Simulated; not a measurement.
# Li9S3N (Pm-3m): the host for defect calculations, part 3 of 3

Aim: the runs on the perfect crystal Li9S3N (Pm-3m) that a defect calculation needs first.

Plane-wave PAW DFT, PBEsol; single point of the host's primitive cell on a dense mesh (the session's first sound run).

So far: The starting structure; Primitive cell on a dense mesh; Self-consistent run; Defect free supercell relaxed from its symmetric sites.

## 5. Defect free supercell relaxed from displaced atoms

This step: plane-wave PAW DFT, PBEsol; relaxation of the defect-free supercell from random displacements, a test of the host's stability.

The input, pristine.rattled/input.yaml:

```yaml
crystal:
  lattice:
    - [10.9094560367, 5.4547280184, 0.0]
    - [-5.4547280184, 5.4547280184, 0.0]
    - [0.0, 0.0, 10.9094560367]
  atoms:
    - { symbol: Li, position: [0.0, 0.2169627367, 0.3915186316] }
    - { symbol: Li, position: [0.3333333333, 0.8836294034, 0.3915186316] }
    - { symbol: Li, position: [0.6666666667, 0.55029607, 0.3915186316] }
    - { symbol: Li, position: [0.1446418244, 0.0723209122, 0.1084813684] }
    - { symbol: Li, position: [0.4779751577, 0.7389875789, 0.1084813684] }
    - { symbol: Li, position: [0.8113084911, 0.4056542455, 0.1084813684] }
    - { symbol: Li, position: [0.1886915089, 0.5943457545, 0.3915186316] }
    - { symbol: Li, position: [0.5220248423, 0.2610124211, 0.3915186316] }
    - { symbol: Li, position: [0.8553581756, 0.9276790878, 0.3915186316] }
    - { symbol: Li, position: [0.0, 0.7830372633, 0.1084813684] }
    - { symbol: Li, position: [0.3333333333, 0.44970393, 0.1084813684] }
    - { symbol: Li, position: [0.6666666667, 0.1163705966, 0.1084813684] }
    - { symbol: Li, position: [0.0, 0.2169627367, 0.1084813684] }
    - { symbol: Li, position: [0.3333333333, 0.8836294034, 0.1084813684] }
    - { symbol: Li, position: [0.6666666667, 0.55029607, 0.1084813684] }
    - { symbol: Li, position: [0.1886915089, 0.5943457545, 0.1084813684] }
    - { symbol: Li, position: [0.5220248423, 0.2610124211, 0.1084813684] }
    - { symbol: Li, position: [0.8553581756, 0.9276790878, 0.1084813684] }
    - { symbol: Li, position: [0.0, 0.5, 0.25] }
    - { symbol: Li, position: [0.3333333333, 0.1666666667, 0.25] }
    - { symbol: Li, position: [0.6666666667, 0.8333333333, 0.25] }
    - { symbol: Li, position: [0.0, 0.7830372633, 0.3915186316] }
    - { symbol: Li, position: [0.3333333333, 0.44970393, 0.3915186316] }
    - { symbol: Li, position: [0.6666666667, 0.1163705966, 0.3915186316] }
    - { symbol: Li, position: [0.1446418244, 0.0723209122, 0.3915186316] }
    - { symbol: Li, position: [0.4779751577, 0.7389875789, 0.3915186316] }
    - { symbol: Li, position: [0.8113084911, 0.4056542455, 0.3915186316] }
    - { symbol: S, position: [0.0, 0.5, 0.0] }
    - { symbol: S, position: [0.3333333333, 0.1666666667, 0.0] }
    - { symbol: S, position: [0.6666666667, 0.8333333333, 0.0] }
    - { symbol: S, position: [0.1666666667, 0.3333333333, 0.25] }
    - { symbol: S, position: [0.5, 0.0, 0.25] }
    - { symbol: S, position: [0.8333333333, 0.6666666667, 0.25] }
    - { symbol: S, position: [0.1666666667, 0.8333333333, 0.25] }
    - { symbol: S, position: [0.5, 0.5, 0.25] }
    - { symbol: S, position: [0.8333333333, 0.1666666667, 0.25] }
    - { symbol: "N", position: [0.0, 0.0, 0.0] }
    - { symbol: "N", position: [0.3333333333, 0.6666666667, 0.0] }
    - { symbol: "N", position: [0.6666666667, 0.3333333333, 0.0] }
    - { symbol: Li, position: [0.0, 0.2169627367, 0.8915186316] }
    - { symbol: Li, position: [0.3333333333, 0.8836294034, 0.8915186316] }
    - { symbol: Li, position: [0.6666666667, 0.55029607, 0.8915186316] }
    - { symbol: Li, position: [0.1446418244, 0.0723209122, 0.6084813684] }
    - { symbol: Li, position: [0.4779751577, 0.7389875789, 0.6084813684] }
    - { symbol: Li, position: [0.8113084911, 0.4056542455, 0.6084813684] }
    - { symbol: Li, position: [0.1886915089, 0.5943457545, 0.8915186316] }
    - { symbol: Li, position: [0.5220248423, 0.2610124211, 0.8915186316] }
    - { symbol: Li, position: [0.8553581756, 0.9276790878, 0.8915186316] }
    - { symbol: Li, position: [0.0, 0.7830372633, 0.6084813684] }
    - { symbol: Li, position: [0.3333333333, 0.44970393, 0.6084813684] }
    - { symbol: Li, position: [0.6666666667, 0.1163705966, 0.6084813684] }
    - { symbol: Li, position: [0.0, 0.2169627367, 0.6084813684] }
    - { symbol: Li, position: [0.3333333333, 0.8836294034, 0.6084813684] }
    - { symbol: Li, position: [0.6666666667, 0.55029607, 0.6084813684] }
    - { symbol: Li, position: [0.1886915089, 0.5943457545, 0.6084813684] }
    - { symbol: Li, position: [0.5220248423, 0.2610124211, 0.6084813684] }
    - { symbol: Li, position: [0.8553581756, 0.9276790878, 0.6084813684] }
    - { symbol: Li, position: [0.0, 0.5, 0.75] }
    - { symbol: Li, position: [0.3333333333, 0.1666666667, 0.75] }
    - { symbol: Li, position: [0.6666666667, 0.8333333333, 0.75] }
    - { symbol: Li, position: [0.0, 0.7830372633, 0.8915186316] }
    - { symbol: Li, position: [0.3333333333, 0.44970393, 0.8915186316] }
    - { symbol: Li, position: [0.6666666667, 0.1163705966, 0.8915186316] }
    - { symbol: Li, position: [0.1446418244, 0.0723209122, 0.8915186316] }
    - { symbol: Li, position: [0.4779751577, 0.7389875789, 0.8915186316] }
    - { symbol: Li, position: [0.8113084911, 0.4056542455, 0.8915186316] }
    - { symbol: S, position: [0.0, 0.5, 0.5] }
    - { symbol: S, position: [0.3333333333, 0.1666666667, 0.5] }
    - { symbol: S, position: [0.6666666667, 0.8333333333, 0.5] }
    - { symbol: S, position: [0.1666666667, 0.3333333333, 0.75] }
    - { symbol: S, position: [0.5, 0.0, 0.75] }
    - { symbol: S, position: [0.8333333333, 0.6666666667, 0.75] }
    - { symbol: S, position: [0.1666666667, 0.8333333333, 0.75] }
    - { symbol: S, position: [0.5, 0.5, 0.75] }
    - { symbol: S, position: [0.8333333333, 0.1666666667, 0.75] }
    - { symbol: "N", position: [0.0, 0.0, 0.5] }
    - { symbol: "N", position: [0.3333333333, 0.6666666667, 0.5] }
    - { symbol: "N", position: [0.6666666667, 0.3333333333, 0.5] }
basis:
  ecutwfc: 420
  xc_grid: 2
hamiltonian:
  xc: pbesol
kpoints:
  mp_grid: { grid: [1, 1, 1] }
scf:
  occupations: { method: fermi_dirac, width: 0.01 }
  max_iter: 80
output:
  forces: true
relax:
  f_tol: 0.01
  max_steps: 120
  random_displacement: { amplitude: 0.08, seed: 57 }
checkpoint:
  write: "../pristine.rattled.run"
  compress: false
  write_wavefunctions: false
  write_every: 100000
```

Run with:

```sh
> dft run input.yaml --threads 4 --pin off --max-ram 7536MiB --backend cpu --events-out ev --progress --plain --runs-dir out
```

Numbers of over 12 decimals in the logs are rounded to 6 here.

Log:

```text
[...]
Crystal: 78 atoms, lattice volume = 973.802 Å³
Basis set: ecut = 420 eV, 19067 PW (Γ), exchange–correlation on 180×108×150 points (8 copies of the dense FFT grid, shifted against one another)
Bands: 228, of which v1, the nominal top of the filled ones, is band 150 counted from 1 (149 counted from 0)
Symmetry: 1 space group operations
k-points: 1
[...]
SCF iter   1: F=—  HF=-29240.046050 eV  |F-HF|=—  |Δ(HF+E_count)|=         —  Δρ=4.43e-3  dr2=1.78e-1  ethr=1.77e-3  ⟨swp⟩=7.0  Hψ=1084  notcnv=0  defer=43
[...]
SCF iter   6: F=-29239.953630 eV  HF=-29239.953630 eV  |F-HF|=2.20e-7  |Δ(HF+E_count)|=   2.15e-7  Δρ=6.00e-6  dr2=4.68e-7  ethr=8.33e-10  ⟨swp⟩=3.0  Hψ=532  notcnv=0
SCF 1 converged in 6 iterations: F = -29239.953630 eV  dr2 = 4.68e-7
[...]
relax step   1: F+E_penalty+E_count = -29239.95362961 eV  Δ(F+E_penalty+E_count) = +0.000e0 eV  max|allowed force component| = 7.374e-1 eV/Å  Δτ_max = 0.0000 Å  (6 SCF iters, dr2 threshold 2.50e-6 eV, accepted)
[...]
relax step   2: F+E_penalty+E_count = -29240.84772403 eV  Δ(F+E_penalty+E_count) = -8.941e-1 eV  max|allowed force component| = 3.790e-1 eV/Å  Δτ_max = 0.0938 Å  (6 SCF iters, dr2 threshold 3.40e-5 eV, accepted)
relax step   3: F+E_penalty+E_count = -29241.05346441 eV  Δ(F+E_penalty+E_count) = -2.057e-1 eV  max|allowed force component| = 4.899e-2 eV/Å  Δτ_max = 0.0859 Å  (6 SCF iters, dr2 threshold 8.98e-6 eV, accepted)
relax step   4: F+E_penalty+E_count = -29241.05961530 eV  Δ(F+E_penalty+E_count) = -6.151e-3 eV  max|allowed force component| = 1.298e-2 eV/Å  Δτ_max = 0.0116 Å  (6 SCF iters, dr2 threshold 1.50e-7 eV, accepted)
relax step   5: F+E_penalty+E_count = -29241.05572944 eV  Δ(F+E_penalty+E_count) = +3.886e-3 eV  max|allowed force component| = 3.625e-2 eV/Å  Δτ_max = 0.0169 Å  (6 SCF iters, rejected (line search))
SCF iter   1: F=—  HF=-29241.061339 eV  |F-HF|=—  |Δ(HF+E_count)|=         —  Δρ=5.20e-4  dr2=2.35e-3  ethr=6.87e-6  ⟨swp⟩=3.0  Hψ=373  notcnv=0  defer=74
[...]
SCF iter   6: F=-29241.060592 eV  HF=-29241.060592 eV  |F-HF|=6.40e-10  |Δ(HF+E_count)|=   5.74e-9  Δρ=4.00e-7  dr2=1.35e-9  ethr=8.86e-12  ⟨swp⟩=2.0  Hψ=482  notcnv=0
SCF 6 converged in 6 iterations: F = -29241.060592 eV  dr2 = 1.35e-9
relax step   6: F+E_penalty+E_count = -29241.06059219 eV  Δ(F+E_penalty+E_count) = -9.769e-4 eV  max|allowed force component| = 8.197e-3 eV/Å  Δτ_max = 0.0083 Å  (6 SCF iters, accepted)
SCF converged after 6 iterations
Free energy (F): -29241.060592 eV
[...]
Internal energy: -29241.060592 eV  (E = F + TS)
E sigma→0 (E₀):  -29241.060592 eV
Fermi energy:    4.906681 eV
[...]
--- Forces (eV/Å), atoms counted from 1 ---
  atom   1  Li     0.00163918    -0.00441738     0.00216667
  atom   2  Li     0.00038780    -0.00018027     0.00077933
  atom   3  Li     0.00115015    -0.00193299     0.00094142
  atom   4  Li    -0.00178774    -0.00491119     0.00043689
  atom   5  Li     0.00005471    -0.00009461    -0.00062272
  atom   6  Li    -0.00064420    -0.00326299    -0.00157109
  atom   7  Li    -0.00093418     0.00209173    -0.00025980
  atom   8  Li    -0.00112004     0.00011424    -0.00209184
  atom   9  Li    -0.00007235     0.00117086     0.00025055
  atom  10  Li    -0.00052251     0.00079769    -0.00146578
  atom  11  Li     0.00073221     0.00411636     0.00056622
  atom  12  Li    -0.00044714     0.00191982     0.00172549
  atom  13  Li     0.00079929     0.00132541    -0.00513808
  atom  14  Li    -0.00146205     0.00034121     0.00299751
  atom  15  Li     0.00149699     0.00206555     0.00178420
  atom  16  Li    -0.00200464    -0.00214936    -0.00076927
  atom  17  Li    -0.00175237    -0.00200091     0.00024588
  atom  18  Li     0.00078368     0.00025493     0.00252682
  atom  19  Li    -0.00166980    -0.00293023    -0.00008957
  atom  20  Li     0.00098977    -0.00047792     0.00051931
  atom  21  Li    -0.00134934    -0.00377677    -0.00121105
  atom  22  Li     0.00144406    -0.00186595    -0.00291872
  atom  23  Li     0.00188336    -0.00184090     0.00132998
  atom  24  Li     0.00114719    -0.00180625    -0.00164517
  atom  25  Li    -0.00084562    -0.00025722     0.00342196
  atom  26  Li     0.00023199     0.00119891    -0.00063177
  atom  27  Li    -0.00105543    -0.00012058     0.00202062
  atom  28  S      0.00819654    -0.00157531    -0.00144814
  atom  29  S      0.00101439     0.00346564     0.00387787
  atom  30  S     -0.00082227    -0.00034122    -0.00169598
  atom  31  S      0.00131383     0.00506547    -0.00067294
  atom  32  S     -0.00148692     0.00000569    -0.00151202
  atom  33  S     -0.00457218     0.00183139     0.00254662
  atom  34  S      0.00523017     0.00334955     0.00080507
  atom  35  S     -0.00115337    -0.00110647    -0.00034930
  atom  36  S      0.00117685     0.00138365     0.00125178
  atom  37  N     -0.00340076     0.00373708    -0.00120058
  atom  38  N      0.00240428     0.00113426     0.00105530
  atom  39  N     -0.00182375    -0.00243915     0.00004722
  atom  40  Li     0.00010993    -0.00333369    -0.00142469
[...]
atom  67  S     -0.00002034     0.00393340     0.00118925
  atom  68  S     -0.00066813     0.00078009    -0.00337085
  atom  69  S      0.00362380    -0.00108999     0.00168537
  atom  70  S     -0.00455951     0.00013965     0.00251757
  atom  71  S      0.00210098     0.00076394     0.00297261
  atom  72  S     -0.00691439     0.00447717    -0.00262257
  atom  73  S      0.00202947    -0.00278344    -0.00023618
  atom  74  S      0.00043283     0.00038254     0.00100163
  atom  75  S      0.00564537    -0.00284785     0.00252422
  atom  76  N     -0.00039739    -0.00060510     0.00075290
  atom  77  N     -0.00009904    -0.00078353    -0.00200125
  atom  78  N     -0.00084627     0.00208315     0.00067486
  max |Σ_I F_I| component: 1.10e-5 eV/Å
--- Relaxed structure (6 steps of the walk, 5 accepted, 0 SCFs on fresh bases) ---
  F+E_penalty+E_count = -29241.06059219 eV   max|allowed force component| = 8.197e-3 eV/Å
  atoms:
    - { symbol: Li, position: [-0.000306, 0.217735, 0.393678] }
    - { symbol: Li, position: [0.333009, 0.884094, 0.393462] }
    - { symbol: Li, position: [0.666391, 0.550877, 0.393450] }
    - { symbol: Li, position: [0.143975, 0.072070, 0.109874] }
    - { symbol: Li, position: [0.477035, 0.738243, 0.110381] }
    - { symbol: Li, position: [0.810402, 0.405228, 0.110389] }
    - { symbol: Li, position: [0.188960, 0.594325, 0.391654] }
    - { symbol: Li, position: [0.522351, 0.261033, 0.391658] }
    - { symbol: Li, position: [0.855770, 0.927786, 0.391470] }
    - { symbol: Li, position: [-0.000227, 0.782367, 0.108506] }
    - { symbol: Li, position: [0.332889, 0.448412, 0.107984] }
    - { symbol: Li, position: [0.666386, 0.115274, 0.107969] }
    - { symbol: Li, position: [-0.000429, 0.217217, 0.108633] }
    - { symbol: Li, position: [0.333156, 0.884278, 0.107951] }
    - { symbol: Li, position: [0.666278, 0.550895, 0.108049] }
    - { symbol: Li, position: [0.189156, 0.594596, 0.110327] }
    - { symbol: Li, position: [0.522463, 0.261076, 0.110273] }
    - { symbol: Li, position: [0.855522, 0.927574, 0.109806] }
    - { symbol: Li, position: [2.1400370544211178e-5, 0.500268, 0.250852] }
    - { symbol: Li, position: [0.333176, 0.166534, 0.250884] }
    - { symbol: Li, position: [0.666738, 0.833681, 0.250968] }
    - { symbol: Li, position: [-0.000265, 0.782078, 0.393813] }
    - { symbol: Li, position: [0.333022, 0.448781, 0.393479] }
    - { symbol: Li, position: [0.666401, 0.115501, 0.393635] }
    - { symbol: Li, position: [0.143681, 0.071822, 0.391294] }
    - { symbol: Li, position: [0.477089, 0.738405, 0.391522] }
    - { symbol: Li, position: [0.810449, 0.405119, 0.391402] }
    - { symbol: S, position: [-0.000314, 0.499892, 0.001105] }
    - { symbol: S, position: [0.333004, 0.166369, 0.000642] }
    - { symbol: S, position: [0.666391, 0.833124, 0.000751] }
    - { symbol: S, position: [0.166301, 0.333051, 0.250870] }
    - { symbol: S, position: [0.499724, -0.000261, 0.250859] }
    - { symbol: S, position: [0.833088, 0.666447, 0.250842] }
    - { symbol: S, position: [0.166326, 0.833148, 0.250857] }
    - { symbol: S, position: [0.499644, 0.499605, 0.250836] }
    - { symbol: S, position: [0.832889, 0.166200, 0.250849] }
    - { symbol: N, position: [-0.000285, -0.000233, 0.000850] }
    - { symbol: N, position: [0.333002, 0.666382, 0.000849] }
    - { symbol: N, position: [0.666431, 0.333160, 0.000868] }
    - { symbol: Li, position: [-0.000190, 0.217883, 0.893986] }
    - { symbol: Li, position: [0.332869, 0.884013, 0.893397] }
    - { symbol: Li, position: [0.666559, 0.550884, 0.893470] }
    - { symbol: Li, position: [0.143857, 0.071861, 0.610014] }
    - { symbol: Li, position: [0.477005, 0.738421, 0.610213] }
    - { symbol: Li, position: [0.810477, 0.405048, 0.610156] }
    - { symbol: Li, position: [0.188925, 0.594124, 0.891635] }
    - { symbol: Li, position: [0.522323, 0.261233, 0.891636] }
    - { symbol: Li, position: [0.855873, 0.927940, 0.891111] }
    - { symbol: Li, position: [-0.000318, 0.782138, 0.608324] }
    - { symbol: Li, position: [0.332987, 0.448523, 0.608095] }
    - { symbol: Li, position: [0.666324, 0.115215, 0.608195] }
    - { symbol: Li, position: [-0.000246, 0.217441, 0.608372] }
    - { symbol: Li, position: [0.333024, 0.884206, 0.608040] }
    - { symbol: Li, position: [0.666490, 0.550878, 0.608042] }
    - { symbol: Li, position: [0.189061, 0.594418, 0.610349] }
    - { symbol: Li, position: [0.522459, 0.261331, 0.610320] }
    - { symbol: Li, position: [0.855615, 0.927789, 0.610160] }
    - { symbol: Li, position: [-0.000180, 0.499922, 0.750932] }
    - { symbol: Li, position: [0.332992, 0.166404, 0.750925] }
    - { symbol: Li, position: [0.666245, 0.832846, 0.750953] }
    - { symbol: Li, position: [-0.000328, 0.781789, 0.894015] }
    - { symbol: Li, position: [0.333172, 0.448861, 0.893404] }
    - { symbol: Li, position: [0.666393, 0.115564, 0.893427] }
    - { symbol: Li, position: [0.143523, 0.071618, 0.891111] }
    - { symbol: Li, position: [0.477074, 0.738617, 0.891689] }
    - { symbol: Li, position: [0.810540, 0.405070, 0.891651] }
    - { symbol: S, position: [-0.000299, 0.499729, 0.500833] }
    - { symbol: S, position: [0.333051, 0.166420, 0.500893] }
    - { symbol: S, position: [0.666362, 0.833150, 0.500814] }
    - { symbol: S, position: [0.166448, 0.333064, 0.750849] }
    - { symbol: S, position: [0.499623, -0.000186, 0.750808] }
    - { symbol: S, position: [0.833158, 0.666259, 0.750913] }
    - { symbol: S, position: [0.166293, 0.833009, 0.750871] }
    - { symbol: S, position: [0.499805, 0.499947, 0.750830] }
    - { symbol: S, position: [0.833075, 0.166605, 0.750853] }
    - { symbol: N, position: [-0.000275, -0.000170, 0.500873] }
    - { symbol: N, position: [0.333018, 0.666398, 0.500875] }
    - { symbol: N, position: [0.666405, 0.333105, 0.500842] }
```

It took 17 s on 4 threads of Intel Xeon Platinum 8488C (Sapphire Rapids), shared host; peak memory 1.1 GiB; 60 s of CPU time.

Step by step:

```tsv
step	energy less that of the first step (eV)	largest force component (eV/Å)
1	0.0000	0.7374
2	-0.8941	0.3790
3	-1.0998	0.0490
4	-1.1060	0.0130
5	-1.1021	0.0363
6	-1.1070	0.0082
```

Relaxation step 5 was tried and not accepted.

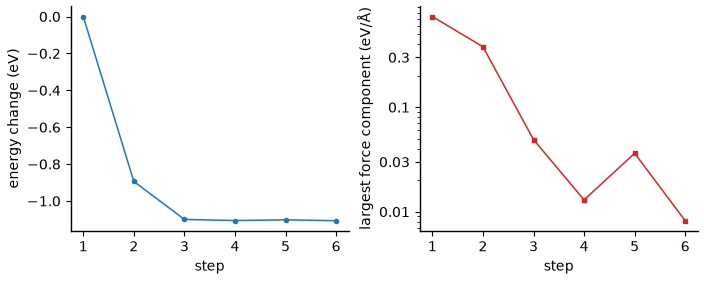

Energy and largest force along the relaxation.

The atoms that moved most (Å, from the sites as typed, ahead of the random displacement, the mean shift of all atoms taken out):

```tsv
atom	dx	dy	dz	length
Li61	0.005	-0.006	0.018	0.019
Li40	-0.005	0.007	0.017	0.019
Li64	-0.007	-0.007	-0.014	0.017
Li11	0.004	-0.007	-0.015	0.017
Li22	0.004	-0.004	0.016	0.017
Li48	0.006	0.007	-0.014	0.017
Li12	0.005	-0.005	-0.015	0.016
Li14	-0.004	0.005	-0.015	0.016
```

The relaxation ends 14 meV an atom lower than the displaced start, with a largest force component of 0.0082 eV/Å.

## 6. Summary of results

```yaml
supercell_relaxed_in_its_symmetry_less_the_displaced_and_relaxed_one: 0.000 eV
energy_an_atom_at_the_zone_centre_alone_less_that_on_the_dense_mesh: 0.038 eV
```

In words: Step 4: First to last step the energy falls by 0.015 eV; the largest move, 0.013 Å, is that of Li42 and 23 other atoms alike. Step 5: The energy fell by 1.107 eV from the randomly displaced start; against the sites as typed, Li61 ends farthest off, by 0.02 Å, once the mean shift is taken out. The displaced cell ends within 0.01 eV of the symmetric one relaxed in its symmetry, so no lower structure shows in this supercell. All at zero temperature.

[Logs are printed without paths, hosts, clocks, repeated set-up lines and the standing remarks that a program may print on its own settings, such as how far it seeks lower states.]

[Hosts, paths, dates, database ids (printed as entryN), source tags and the programs' standing remarks are cut or masked in the printed files.]

[Runs of the host that timed out are not shown.]

[For some hosts the program warned that the k-mesh of the response run may be too coarse for force constants and the static dielectric constant; such warnings are not always shown.]
